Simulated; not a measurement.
# EuF₂: zone-centre modes as displacements

EuF₂ in the cubic space group Fm3̄m, with a = 5.796 Å. The arrows show how the atoms move in two of the vibrations at the zone centre; half a period later all arrows turn round. Modes computed with PBEsol+U by linear response.

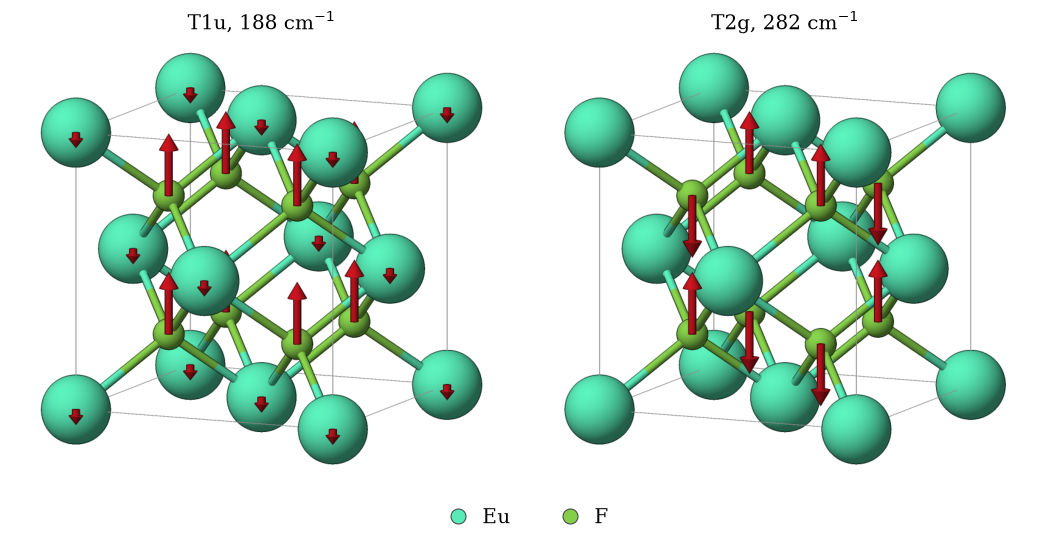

The T1u mode at 188 cm⁻¹ is threefold, so the motion can also point elsewhere; in it F has 80 % of the kinetic energy. The T2g mode at 282 cm⁻¹ is threefold, so the motion can also point elsewhere; in it only F atoms move.

The run is spin-polarised and ferromagnetic; other magnetic orders weren't compared here.

Cost of the run (DFPT phonons, PBEsol+U, spin-polarised, EuF2, 3 atoms, k-mesh 8×8×8, cutoff 420 eV): 38 s of wall time on 4 threads of Arm Neoverse N1, shared host.
